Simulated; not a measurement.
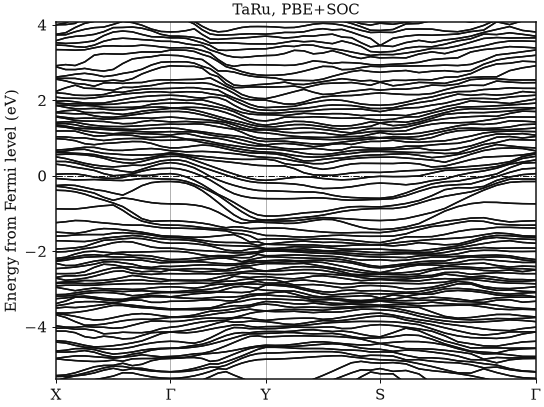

Band structure. Energies are counted from the Fermi level.

System: a (211) slab cut from TaRu (P4/mmm), ended by TaRu planes, 16 atoms in the cell.

```
Ta Ru
1.0
     4.58861    0.00000    0.00000
    -0.51714    5.48900    0.00000
     0.00000    0.00000   23.88550
Ta Ru
8 8
Direct
  0.56918 0.11859 0.31959
  0.05090 0.77803 0.35970
  0.55732 0.46284 0.41959
  0.07354 0.13119 0.47251
  0.58370 0.76398 0.52748
  0.09992 0.43234 0.58041
  0.60634 0.11715 0.64030
  0.08806 0.77659 0.68041
  0.54153 0.62507 0.32222
  0.05950 0.25971 0.36630
  0.55171 0.96799 0.42045
  0.05210 0.63747 0.46833
  0.60514 0.25770 0.53167
  0.10552 0.92719 0.57955
  0.59774 0.63547 0.63370
  0.11570 0.27010 0.67778
```

Level of theory: DFT PBE, spin-orbit coupling, plane waves, PAW, 8×7×1 k mesh, Gaussian smearing of 0.1 eV.

> Does this material conduct, going by its bands?

A metal: bands cross the Fermi level along this path.

> Which levels at Γ lie nearest to the Fermi level?

At Γ the nearest levels lie 0.09 eV below and 0.05 eV above the Fermi level.

Cost: the PBE single point with spin-orbit coupling behind this (16 atoms in its input) took 17 min on 8 threads of Intel Xeon at 2.6 GHz (Ice Lake), with a peak memory of 14 GiB. Command: `dft run input.yaml --threads 8 --pin off --max-ram 15360MiB --backend cpu --events-out ev --progress --plain --runs-dir out`. The host was shared, and the program was a development build.
